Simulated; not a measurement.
# Vibrational modes of LiBr

LiBr in the hexagonal space group P6₃mc. Drawn are two of the zone-centre modes. The arrows give direction and relative size of each atom's displacement. Modes computed with LDA by linear response.

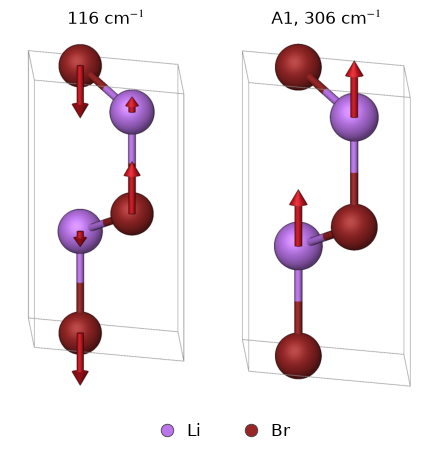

- The mode at 116 cm⁻¹: Br has 99 % of the kinetic energy. It absorbs no infrared light.
- The A1 mode at 306 cm⁻¹: Li has 92 % of the kinetic energy.
- For polar vibrations these are the transverse frequencies; the longitudinal partner, which the crystal's own electric field lifts, lies higher.

LiBr normally takes another structure (Fm3̄m).

Run time: 45 s on 4 threads of Arm Neoverse V2, shared host (DFPT phonons, LDA, LiBr, 4 atoms, k-mesh 6×6×4, cutoff 1006.8 eV).
